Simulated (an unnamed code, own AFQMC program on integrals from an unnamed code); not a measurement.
**C₃H₉AlO₂ (singlet): quantum Monte Carlo beside coupled cluster, def2-SVP**

Aim: compute C₃H₉AlO₂ (singlet) with auxiliary-field quantum Monte Carlo on the same integrals as coupled cluster, and set the energies side by side.

Computed with the unnamed code, Gaussian basis, and an in-house AFQMC program on its integrals; all values are calculated. Level: def2-SVP, frozen cores.

Plan: CCSD(T) on RHF; PBE (unrestricted); r2SCAN (unrestricted); CCSD(T) on RHF; PBE0 (unrestricted); B3LYP (unrestricted); MP2 on RHF; PBE (unrestricted); r2SCAN (unrestricted); PBE0 (unrestricted); B3LYP (unrestricted); wB97M-V (unrestricted); wB97M-V (unrestricted); B2PLYP (unrestricted); B2PLYP (unrestricted); Phaseless AFQMC, CISD trial on RHF; UHF.

2 further runs of the same task are left out: 2 that didn't finish.

**1. The geometry**

The geometry is a PBE0/def2-SVP stationary point (not a proven minimum).

15 atoms, charge 0, spin multiplicity 1.

Atoms are counted from 1 here; the program's logs count them from 0.

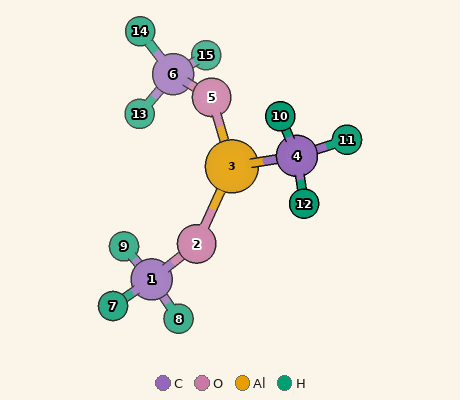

The geometry (carbon purple, oxygen pink, aluminium amber, hydrogen teal); atoms are numbered from 1 in the order of the file.

As a file:

```xyz
15
C3H9AlO2
C     0.01345   -0.76675    2.33789
O     0.49388   -0.94064    1.05231
Al    0.42269   -0.34738   -0.53472
C     1.47889   -1.19929   -1.91513
O    -0.54832    0.97884   -0.94956
C    -1.44782    1.91525   -0.47322
H     0.84660   -0.67003    3.05815
H    -0.59081   -1.63630    2.65660
H    -0.62256    0.13285    2.44863
H     2.14774   -0.47353   -2.40533
H     0.83188   -1.61634   -2.70398
H     2.09570   -2.01654   -1.51267
H    -1.61420    1.84455    0.61918
H    -1.09589    2.94159   -0.68577
H    -2.43292    1.80303   -0.96297
```

**2. CCSD(T) on RHF**

The input, in.yaml:

```yaml
crystal:
  periodic: [false, false, false]
  atoms:
    - {symbol: C, position_ang: [0.013446, -0.766751, 2.337893]}
    - {symbol: O, position_ang: [0.493882, -0.940637, 1.052315]}
    - {symbol: Al, position_ang: [0.422694, -0.347385, -0.534724]}
    - {symbol: C, position_ang: [1.478885, -1.199290, -1.915130]}
    - {symbol: O, position_ang: [-0.548324, 0.978842, -0.949557]}
    - {symbol: C, position_ang: [-1.447823, 1.915245, -0.473219]}
    - {symbol: H, position_ang: [0.846597, -0.670029, 3.058149]}
    - {symbol: H, position_ang: [-0.590807, -1.636298, 2.656597]}
    - {symbol: H, position_ang: [-0.622558, 0.132846, 2.448629]}
    - {symbol: H, position_ang: [2.147744, -0.473533, -2.405330]}
    - {symbol: H, position_ang: [0.831878, -1.616338, -2.703978]}
    - {symbol: H, position_ang: [2.095699, -2.016541, -1.512674]}
    - {symbol: H, position_ang: [-1.614198, 1.844549, 0.619176]}
    - {symbol: H, position_ang: [-1.095893, 2.941589, -0.685774]}
    - {symbol: H, position_ang: [-2.432924, 1.803032, -0.962973]}
basis:
  gaussian: {orbitals: def2-SVP}
magnetization: {spin_polarized: false}
correlation: {method: ccsd_t, electrons: outside_noble_gas, hamiltonian_folder: ham}
```

Started as:

```sh
$ dft run in.yaml --threads 1 --pin off --events-out ev --progress --plain --max-ram 16896MiB --backend cuda --devices 0, --max-vram 18GiB
```

Standard output:

```text
Functional definition: HF
  name "HF"
  cite "Fock, Z. Phys. 61, 126 (1930) doi:10.1007/BF01340294"
  parent pbe
  exchange = exact_x
  correlation = 0
1324 factors; integrals over basis functions are off by at most 1.3e-3 eV
mean field evaluation 1: about -13881.5364 eV, gradient 4.6e1 eV
mean field evaluation 2: about -13881.5459 eV, gradient 4.6e1 eV
mean field evaluation 4: about -13886.0531 eV, gradient 4.1e0 eV
mean field evaluation 8: about -13886.1035 eV, gradient 2.6e-4 eV
mean field evaluation 16: about -13886.0924 eV, gradient 2.0e-1 eV
mean field -13886.10348314 eV, -510.3048906663 hartree, gradient 6.2e-7 eV, S^2 0.000000; 0 other end points of the search recorded, 0 dependent functions left out
10 core orbitals not correlated: weight in the atoms' cores, before any rotation towards them, 1.000 or more for the frozen orbitals, at most 0.000 for the correlated occupied ones
reference -13886.10348314 eV, -510.3048906663 hartree; 18, 18 occupied and 105, 105 virtual orbitals, 1324 factors
second order -23.33154949 eV of doubles, -0.00000000 eV of singles
cycle   1  -24.22955481 eV  change   -9.0e-1 eV  update   1.1e-1
cycle   2  -24.82509118 eV  change   -6.0e-1 eV  update   3.2e-2
cycle   3  -24.98539227 eV  change   -1.6e-1 eV  update   1.8e-2
cycle   4  -24.98215419 eV  change    3.2e-3 eV  update   4.3e-3
cycle   5  -24.98100232 eV  change    1.2e-3 eV  update   1.8e-3
cycle   6  -24.98111190 eV  change   -1.1e-4 eV  update   5.5e-4
cycle   7  -24.98080138 eV  change    3.1e-4 eV  update   1.9e-4
cycle   8  -24.98075786 eV  change    4.4e-5 eV  update   4.8e-5
cycle   9  -24.98076399 eV  change   -6.1e-6 eV  update   1.5e-5
perturbative correction -0.61493111 eV, -0.0225983013 hartree
Total energy: -13911.69917824 eV, -511.2455151118 hartree
```

Run time: 6.5 s. Hardware: 1 × NVIDIA H100 80GB HBM3 with 1 thread of AMD EPYC 7R13 (Zen 3), shared host; peak host memory 0.8 GiB.

From the report: correlation -25.5957 eV; T1 0.012; largest double amplitude 0.03.

This run also writes the integrals to the folder ham.

**3. PBE (unrestricted)**

in.yaml, as its differences from that of step 2:

```diff
@@ -20,3 +20,4 @@
   gaussian: {orbitals: def2-SVP}
-magnetization: {spin_polarized: false}
-correlation: {method: ccsd_t, electrons: outside_noble_gas, hamiltonian_folder: ham}
+magnetization: {spin_polarized: true, initial_magnetization: 0}
+hamiltonian: {xc: {name: PBE}}
+output: {orbitals: {seedname: orbitals}}
```

Started as:

```sh
$ dft run in.yaml --threads 1 --pin off --events-out ev --progress --plain --max-ram 5632MiB --backend cpu
```

Standard output:

```text
Functional definition: PBE
  name "PBE"
  cite "Perdew, Burke & Ernzerhof, Phys. Rev. Lett. 77, 3865 (1996) doi:10.1103/PhysRevLett.77.3865"
  parent pbe
  parameter kappa = 0.804
  parameter beta = 0.06672455060314922
  exchange = pbe_x(kappa = kappa, mu = beta*pi^2/3)
  correlation = pbe_c(beta = beta)
1475 factors; their error is unknown
mean field evaluation 1: about -13910.8771 eV, gradient 6.7e1 eV
mean field evaluation 2: about -13862.4446 eV, gradient 1.2e2 eV
mean field evaluation 4: about -13930.6133 eV, gradient 7.9e0 eV
mean field evaluation 8: about -13930.8962 eV, gradient 1.6e-1 eV
mean field evaluation 16: about -13930.8362 eV, gradient 2.0e-4 eV
mean field -13930.83621125 eV, -511.9487881035 hartree, gradient 5.1e-6 eV, S^2 0.000000; 0 other end points of the search recorded, 0 dependent functions left out
reference -13930.83625419 eV, -511.9487896817 hartree; 28, 28 occupied and 105, 105 virtual orbitals, 1475 factors
Total energy: -13930.83625419 eV, -511.9487896817 hartree
```

Wall time 6.5 s (1 thread of AMD EPYC 7R13 (Zen 3), shared host); peak memory 0.73 GiB.

From the report: ⟨S²⟩ of the determinant 0.000 (pure singlet: 0.00).

**4. r2SCAN (unrestricted)**

in.yaml, as its differences from that of step 3:

```diff
@@ -21,3 +21,2 @@
 magnetization: {spin_polarized: true, initial_magnetization: 0}
-hamiltonian: {xc: {name: PBE}}
-output: {orbitals: {seedname: orbitals}}
+hamiltonian: {xc: {name: r2SCAN}}
```

The command is unchanged.

Standard output:

```text
Functional definition: r2SCAN
  name "r2SCAN"
  cite "Furness, Kaplan, Ning, Perdew & Sun, J. Phys. Chem. Lett. 11, 8208 (2020) doi:10.1021/acs.jpclett.0c02405"
  cite "Furness, Kaplan, Ning, Perdew & Sun, J. Phys. Chem. Lett. 11, 9248 (2020) doi:10.1021/acs.jpclett.0c03077"
  parent r2scan
  parameter k0 = 0.174
  parameter k1 = 0.065
  parameter a1 = 4.9479
  exchange = r2scan_x(k0 = k0, k1 = k1, a1 = a1)
  correlation = r2scan_c
1475 factors; their error is unknown
mean field evaluation 1: about -13922.7035 eV, gradient 6.1e1 eV
mean field evaluation 2: about -13897.1873 eV, gradient 9.8e1 eV
mean field evaluation 4: about -13938.7915 eV, gradient 4.6e0 eV
mean field evaluation 8: about -13938.8939 eV, gradient 9.7e-2 eV
mean field evaluation 16: about -13938.8330 eV, gradient 6.3e-5 eV
mean field -13938.83300687 eV, -512.2426649220 hartree, gradient 1.3e-5 eV, S^2 0.000000; 0 other end points of the search recorded, 0 dependent functions left out
reference -13938.83302252 eV, -512.2426654971 hartree; 28, 28 occupied and 105, 105 virtual orbitals, 1475 factors
Total energy: -13938.83302252 eV, -512.2426654971 hartree
```

Wall time 11 s (1 thread of AMD EPYC 7R13 (Zen 3), shared host); peak memory 0.73 GiB.

From the report: ⟨S²⟩ of the determinant 0.000 (pure singlet: 0.00).

**5. CCSD(T) on RHF**

in.yaml, as its differences from that of step 4:

```diff
@@ -19,4 +19,4 @@
 basis:
-  gaussian: {orbitals: def2-SVP}
-magnetization: {spin_polarized: true, initial_magnetization: 0}
-hamiltonian: {xc: {name: r2SCAN}}
+  gaussian: {orbitals: def2-TZVPP}
+magnetization: {spin_polarized: false}
+correlation: {method: ccsd_t, electrons: outside_noble_gas}
```

Started as:

```sh
$ dft run in.yaml --threads 1 --pin off --events-out ev --progress --plain --max-ram 16896MiB --backend cuda --devices 0, --max-vram 18GiB
```

Standard output:

```text
Functional definition: HF
  name "HF"
  cite "Fock, Z. Phys. 61, 126 (1930) doi:10.1007/BF01340294"
  parent pbe
  exchange = exact_x
  correlation = 0
1908 factors; integrals over basis functions are off by at most 1.1e-3 eV
mean field evaluation 1: about -13891.2731 eV, gradient 5.2e1 eV
mean field evaluation 2: about -13891.5199 eV, gradient 5.3e1 eV
mean field evaluation 4: about -13896.9881 eV, gradient 4.8e0 eV
mean field evaluation 8: about -13897.0746 eV, gradient 2.8e-1 eV
mean field evaluation 16: about -13891.2732 eV, gradient 5.2e1 eV
mean field -13897.07506368 eV, -510.7080888144 hartree, gradient 2.1e-6 eV, S^2 0.000000; 0 other end points of the search recorded, 0 dependent functions left out
10 core orbitals not correlated: weight in the atoms' cores, before any rotation towards them, 1.000 or more for the frozen orbitals, at most 0.000 for the correlated occupied ones
reference -13897.07506368 eV, -510.7080888144 hartree; 18, 18 occupied and 295, 295 virtual orbitals, 1908 factors
second order -29.31312282 eV of doubles, -0.00000000 eV of singles
cycle   1  -29.76644651 eV  change   -4.5e-1 eV  update   1.1e-1
cycle   2  -30.43949142 eV  change   -6.7e-1 eV  update   3.3e-2
cycle   3  -30.60447971 eV  change   -1.6e-1 eV  update   1.7e-2
cycle   4  -30.59217243 eV  change    1.2e-2 eV  update   4.1e-3
cycle   5  -30.59119104 eV  change    9.8e-4 eV  update   2.0e-3
cycle   6  -30.59198928 eV  change   -8.0e-4 eV  update   5.9e-4
cycle   7  -30.59161437 eV  change    3.7e-4 eV  update   2.3e-4
cycle   8  -30.59153681 eV  change    7.8e-5 eV  update   5.6e-5
cycle   9  -30.59155540 eV  change   -1.9e-5 eV  update   1.9e-5
perturbative correction -1.11512041 eV, -0.0409799190 hartree
Total energy: -13928.78173949 eV, -511.8732876588 hartree
```

It took 17 s on 1 × NVIDIA H100 80GB HBM3 with 1 thread of AMD EPYC 7R13 (Zen 3), shared host; peak host memory 0.86 GiB.

From the report: correlation -31.7067 eV; T1 0.012; largest double amplitude 0.02.

**6. PBE0 (unrestricted)**

in.yaml, as its differences from that of step 5:

```diff
@@ -19,4 +19,5 @@
 basis:
-  gaussian: {orbitals: def2-TZVPP}
-magnetization: {spin_polarized: false}
-correlation: {method: ccsd_t, electrons: outside_noble_gas}
+  gaussian: {orbitals: def2-SVP}
+magnetization: {spin_polarized: true, initial_magnetization: 0}
+hamiltonian: {xc: {name: PBE0}}
+output: {orbitals: {seedname: orbitals}}
```

Started as:

```sh
$ dft run in.yaml --threads 1 --pin off --events-out ev --progress --plain --max-ram 5632MiB --backend cpu
```

Standard output:

```text
Functional definition: PBE0
  name "PBE0"
  cite "Adamo & Barone, J. Chem. Phys. 110, 6158 (1999) doi:10.1063/1.478522"
  cite "Perdew, Burke & Ernzerhof, Phys. Rev. Lett. 77, 3865 (1996) doi:10.1103/PhysRevLett.77.3865"
  parent pbe
  parameter a = 0.25
  parameter kappa = 0.804
  parameter beta = 0.06672455060314922
  exchange = (1 - a)*pbe_x(kappa = kappa, mu = beta*pi^2/3) + a*exact_x
  correlation = pbe_c(beta = beta)
1324 factors; integrals over basis functions are off by at most 1.3e-3 eV
mean field evaluation 1: about -13919.7653 eV, gradient 5.3e1 eV
mean field evaluation 2: about -13909.4499 eV, gradient 7.4e1 eV
mean field evaluation 4: about -13931.8805 eV, gradient 2.5e0 eV
mean field evaluation 8: about -13932.2239 eV, gradient 8.9e-2 eV
mean field evaluation 16: about -13932.2240 eV, gradient 3.9e-5 eV
mean field -13932.22395273 eV, -511.9997866622 hartree, gradient 3.9e-5 eV, S^2 0.000000; 0 other end points of the search recorded, 0 dependent functions left out
reference -13932.22398638 eV, -511.9997878989 hartree; 28, 28 occupied and 105, 105 virtual orbitals, 1324 factors
Total energy: -13932.22398638 eV, -511.9997878989 hartree
```

Run time: 6.5 s. Hardware: 1 thread of AMD EPYC 7R13 (Zen 3), shared host; peak memory 0.73 GiB.

From the report: ⟨S²⟩ of the determinant 0.000 (pure singlet: 0.00).

**7. B3LYP (unrestricted)**

in.yaml, as its differences from that of step 6:

```diff
@@ -21,3 +21,2 @@
 magnetization: {spin_polarized: true, initial_magnetization: 0}
-hamiltonian: {xc: {name: PBE0}}
-output: {orbitals: {seedname: orbitals}}
+hamiltonian: {xc: {name: B3LYP}}
```

Same command.

Standard output:

```text
Functional definition: B3LYP
  name "B3LYP"
  cite "Stephens, Devlin, Chabalowski & Frisch, J. Phys. Chem. 98, 11623 (1994) doi:10.1021/j100096a001"
  cite "Becke, Phys. Rev. A 38, 3098 (1988) doi:10.1103/PhysRevA.38.3098"
  cite "Lee, Yang & Parr, Phys. Rev. B 37, 785 (1988) doi:10.1103/PhysRevB.37.785"
  cite "Vosko, Wilk & Nusair, Can. J. Phys. 58, 1200 (1980) doi:10.1139/p80-159"
  parameter a0 = 0.2
  parameter ax = 0.72
  parameter ac = 0.81
  exchange = (1 - a0 - ax)*slater_x + ax*b88_x + a0*exact_x
  correlation = (1 - ac)*vwn_rpa_c + ac*lyp_c
1324 factors; integrals over basis functions are off by at most 1.3e-3 eV
mean field evaluation 1: about -13929.1108 eV, gradient 5.9e1 eV
mean field evaluation 2: about -13910.0728 eV, gradient 9.0e1 eV
mean field evaluation 4: about -13944.1705 eV, gradient 3.7e0 eV
mean field evaluation 8: about -13944.4853 eV, gradient 1.0e-1 eV
mean field evaluation 16: about -13944.4853 eV, gradient 3.3e-5 eV
mean field -13944.48531729 eV, -512.4503834987 hartree, gradient 3.3e-5 eV, S^2 0.000000; 0 other end points of the search recorded, 0 dependent functions left out
reference -13944.48560098 eV, -512.4503939243 hartree; 28, 28 occupied and 105, 105 virtual orbitals, 1324 factors
Total energy: -13944.48560098 eV, -512.4503939243 hartree
```

It took 6.5 s on 1 thread of AMD EPYC 7R13 (Zen 3), shared host; peak memory 0.73 GiB.

From the report: ⟨S²⟩ of the determinant 0.000 (pure singlet: 0.00).

**8. MP2 on RHF**

in.yaml, as its differences from that of step 7:

```diff
@@ -19,4 +19,4 @@
 basis:
-  gaussian: {orbitals: def2-SVP}
-magnetization: {spin_polarized: true, initial_magnetization: 0}
-hamiltonian: {xc: {name: B3LYP}}
+  gaussian: {orbitals: "def2-QZVPP.json"}
+magnetization: {spin_polarized: false}
+correlation: {method: mp2, electrons: outside_noble_gas}
```

Started as:

```sh
$ dft run in.yaml --threads 1 --pin off --events-out ev --progress --plain --max-ram 16896MiB --backend cuda --devices 0, --max-vram 18GiB
```

Standard output:

```text
Functional definition: HF
  name "HF"
  cite "Fock, Z. Phys. 61, 126 (1930) doi:10.1007/BF01340294"
  parent pbe
  exchange = exact_x
  correlation = 0
3732 factors; integrals over basis functions are off by at most 7.7e-4 eV
mean field evaluation 1: about -13891.3956 eV, gradient 5.5e1 eV
mean field evaluation 2: about -13891.5214 eV, gradient 5.5e1 eV
mean field evaluation 4: about -13897.5565 eV, gradient 5.0e0 eV
mean field evaluation 8: about -13897.6388 eV, gradient 2.9e-1 eV
mean field -13897.63929110 eV, -510.7288237897 hartree, gradient 9.2e-7 eV, S^2 0.000000; 0 other end points of the search recorded, 0 dependent functions left out
10 core orbitals not correlated: weight in the atoms' cores, before any rotation towards them, 1.000 or more for the frozen orbitals, at most 0.000 for the correlated occupied ones
reference -13897.63929110 eV, -510.7288237897 hartree; 18, 18 occupied and 597, 597 virtual orbitals, 3732 factors
second order -31.42960524 eV of doubles, -0.00000000 eV of singles
Total energy: -13929.06889634 eV, -511.8838404786 hartree
```

It took 6.5 s on 1 × NVIDIA H100 80GB HBM3 with 1 thread of AMD EPYC 7R13 (Zen 3), shared host; peak host memory 1.2 GiB.

**9. PBE (unrestricted)**

in.yaml, as its differences from that of step 8:

```diff
@@ -19,4 +19,5 @@
 basis:
-  gaussian: {orbitals: "def2-QZVPP.json"}
-magnetization: {spin_polarized: false}
-correlation: {method: mp2, electrons: outside_noble_gas}
+  gaussian: {orbitals: def2-TZVP}
+magnetization: {spin_polarized: true, initial_magnetization: 0}
+hamiltonian: {xc: {name: PBE}}
+output: {orbitals: {seedname: orbitals}}
```

Launched as before.

Standard output:

```text
Functional definition: PBE
  name "PBE"
  cite "Perdew, Burke & Ernzerhof, Phys. Rev. Lett. 77, 3865 (1996) doi:10.1103/PhysRevLett.77.3865"
  parent pbe
  parameter kappa = 0.804
  parameter beta = 0.06672455060314922
  exchange = pbe_x(kappa = kappa, mu = beta*pi^2/3)
  correlation = pbe_c(beta = beta)
1497 factors; their error is unknown
mean field evaluation 1: about -13916.6743 eV, gradient 7.9e1 eV
mean field evaluation 2: about -13844.8600 eV, gradient 1.5e2 eV
mean field evaluation 4: about -13941.2680 eV, gradient 1.2e1 eV
mean field evaluation 8: about -13941.8829 eV, gradient 2.9e-1 eV
mean field evaluation 16: about -13941.8451 eV, gradient 2.9e-4 eV
mean field -13941.84510199 eV, -512.3533573762 hartree, gradient 7.1e-6 eV, S^2 0.000000; 0 other end points of the search recorded, 0 dependent functions left out
reference -13941.84515867 eV, -512.3533594590 hartree; 28, 28 occupied and 218, 218 virtual orbitals, 1497 factors
Total energy: -13941.84515867 eV, -512.3533594590 hartree
```

It took 3.9 s on 1 × NVIDIA H100 80GB HBM3 with 1 thread of AMD EPYC 7R13 (Zen 3), shared host; peak host memory 0.88 GiB.

From the report: ⟨S²⟩ of the determinant 0.000 (pure singlet: 0.00).

**10. r2SCAN (unrestricted)**

in.yaml, as its differences from that of step 9:

```diff
@@ -21,3 +21,2 @@
 magnetization: {spin_polarized: true, initial_magnetization: 0}
-hamiltonian: {xc: {name: PBE}}
-output: {orbitals: {seedname: orbitals}}
+hamiltonian: {xc: {name: r2SCAN}}
```

The command is unchanged.

Standard output:

```text
Functional definition: r2SCAN
  name "r2SCAN"
  cite "Furness, Kaplan, Ning, Perdew & Sun, J. Phys. Chem. Lett. 11, 8208 (2020) doi:10.1021/acs.jpclett.0c02405"
  cite "Furness, Kaplan, Ning, Perdew & Sun, J. Phys. Chem. Lett. 11, 9248 (2020) doi:10.1021/acs.jpclett.0c03077"
  parent r2scan
  parameter k0 = 0.174
  parameter k1 = 0.065
  parameter a1 = 4.9479
  exchange = r2scan_x(k0 = k0, k1 = k1, a1 = a1)
  correlation = r2scan_c
1497 factors; their error is unknown
mean field evaluation 1: about -13929.2719 eV, gradient 7.2e1 eV
mean field evaluation 2: about -13891.6222 eV, gradient 1.2e2 eV
mean field evaluation 4: about -13949.6863 eV, gradient 7.0e0 eV
mean field evaluation 8: about -13949.9033 eV, gradient 1.7e-1 eV
mean field evaluation 16: about -13949.8645 eV, gradient 1.3e-4 eV
mean field -13949.86448483 eV, -512.6480642597 hartree, gradient 6.4e-5 eV, S^2 0.000000; 0 other end points of the search recorded, 0 dependent functions left out
reference -13949.86450419 eV, -512.6480649713 hartree; 28, 28 occupied and 218, 218 virtual orbitals, 1497 factors
Total energy: -13949.86450419 eV, -512.6480649713 hartree
```

Wall time 4.5 s (1 × NVIDIA H100 80GB HBM3 with 1 thread of AMD EPYC 7R13 (Zen 3), shared host); peak host memory 0.95 GiB.

From the report: ⟨S²⟩ of the determinant 0.000 (pure singlet: 0.00).

**11. PBE0 (unrestricted)**

in.yaml, as its differences from that of step 10:

```diff
@@ -21,2 +21,3 @@
 magnetization: {spin_polarized: true, initial_magnetization: 0}
-hamiltonian: {xc: {name: r2SCAN}}
+hamiltonian: {xc: {name: PBE0}}
+output: {orbitals: {seedname: orbitals}}
```

Launched as before.

Standard output:

```text
Functional definition: PBE0
  name "PBE0"
  cite "Adamo & Barone, J. Chem. Phys. 110, 6158 (1999) doi:10.1063/1.478522"
  cite "Perdew, Burke & Ernzerhof, Phys. Rev. Lett. 77, 3865 (1996) doi:10.1103/PhysRevLett.77.3865"
  parent pbe
  parameter a = 0.25
  parameter kappa = 0.804
  parameter beta = 0.06672455060314922
  exchange = (1 - a)*pbe_x(kappa = kappa, mu = beta*pi^2/3) + a*exact_x
  correlation = pbe_c(beta = beta)
1517 factors; their error is unknown
mean field evaluation 1: about -13927.6376 eV, gradient 6.3e1 eV
mean field evaluation 2: about -13911.6142 eV, gradient 8.9e1 eV
mean field evaluation 4: about -13942.9848 eV, gradient 3.8e0 eV
mean field evaluation 8: about -13943.0457 eV, gradient 5.6e-2 eV
mean field evaluation 16: about -13943.0533 eV, gradient 3.4e-5 eV
mean field -13943.05329657 eV, -512.3977577079 hartree, gradient 3.4e-5 eV, S^2 0.000000; 0 other end points of the search recorded, 0 dependent functions left out
reference -13943.05333810 eV, -512.3977592342 hartree; 28, 28 occupied and 218, 218 virtual orbitals, 1517 factors
Total energy: -13943.05333810 eV, -512.3977592342 hartree
```

Run time: 6 s. Hardware: 1 × NVIDIA H100 80GB HBM3 with 1 thread of AMD EPYC 7R13 (Zen 3), shared host; peak host memory 0.88 GiB.

From the report: ⟨S²⟩ of the determinant 0.000 (pure singlet: 0.00).

(Part 1 of 2 ends here.)
